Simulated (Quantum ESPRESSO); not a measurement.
# Simulated emission lines of MoS₂

MoS₂ (space group R3m, No. 160), a = 3.160 Å and c = 18.450 Å. Computed with LDA in Quantum ESPRESSO (a plane-wave cutoff of 544 eV and 10 × 10 × 10 k-points). Each emission line was made from the density of states around the emitting atom, broadened by 0.5 eV (Gaussian, full width), by the core hole's lifetime and by 0.03 eV more for each eV of depth, for the lifetime of the hole that is left in the band, without transition matrix elements; energies count from the valence-band top, not from the core level.

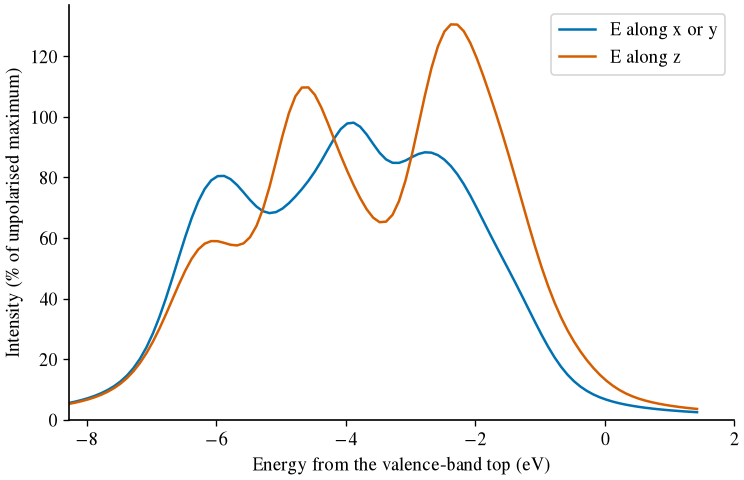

Peaks of over 60 % of a curve's maximum lie at −5.9, −3.9 and −2.8 eV with E along x or y; −4.6 and −2.4 eV with E along z. The S K-beta line shows p states of S, and light polarised along an axis picks the p orbitals that point along it. The difference between the curves is the anisotropy of these orbitals in the crystal.

Measured cost of this study's runs, whether or not they are used above (LDA, MoS2, 3 atoms, k-mesh 10×10×10, cutoff 544.2 eV), all on 2 MPI ranks of Arm Neoverse V1, shared host:

| program | run | wall time |
| --- | --- | --- |
| Quantum ESPRESSO's pw.x | SCF | 2.2 min |
| Quantum ESPRESSO's projwfc.x | projections | 2.4 s |

Each time is that of one step. Some steps read the files of earlier runs, which need not all be listed here.

[This study's Quantum ESPRESSO runs used version 7.5.]
